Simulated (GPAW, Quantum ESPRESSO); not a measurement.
# MoS₂: near-edge structure at the Mo L₃ edge

MoS₂, hexagonal, space group P6₃/mmc (No. 194), with a = 3.169 Å and c = 12.324 Å. Nearest to the absorbing atom are six S at 2.41 Å. The Mo L₃ edge was computed with LDA in GPAW, from dipole transitions into the empty bands. One of the 24 atoms of the repeated cell carries a full core hole. The lines are broadened by a Gaussian of 1.78 eV full width that widens to 3.5 eV at 25 eV.

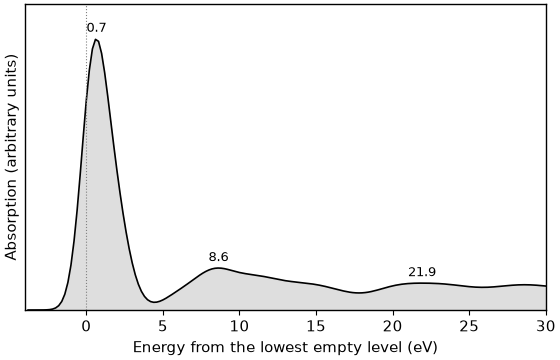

## Exercises

1. At what energy does the absorption peak in the range shown?
2. Where does the second highest maximum lie, and how high is it beside the highest?
3. Which states does this edge probe?

## Answers

1. 0.7 eV above the lowest empty level.
2. At 8.6 eV, with 15 % of the height.
3. From a 2p level the dipole rule allows empty d and s states of the Mo atom; the d states dominate as a rule.

Only the L₃ part is shown: the L₂ edge isn't added. With holes 6.3 Å apart the shape may not be converged with the size of the cell.

What the underlying runs cost (LDA, MoS2), all on 4 MPI ranks of Arm Neoverse V1, shared host:

| program | run | atoms | k-mesh | cutoff | spectrum's k-mesh | empty bands | core hole | wall time |
| --- | --- | --- | --- | --- | --- | --- | --- | --- |
| Quantum ESPRESSO's pw.x | SCF | 6 | 10×10×3 | 51 Ry | – | – | – | 26 s |
| GPAW | core-level spectrum | 24 | 4×4×2 | 500 eV | 4×4×2 | 297 | FCH | – |

[This study's Quantum ESPRESSO runs used version 7.5.]
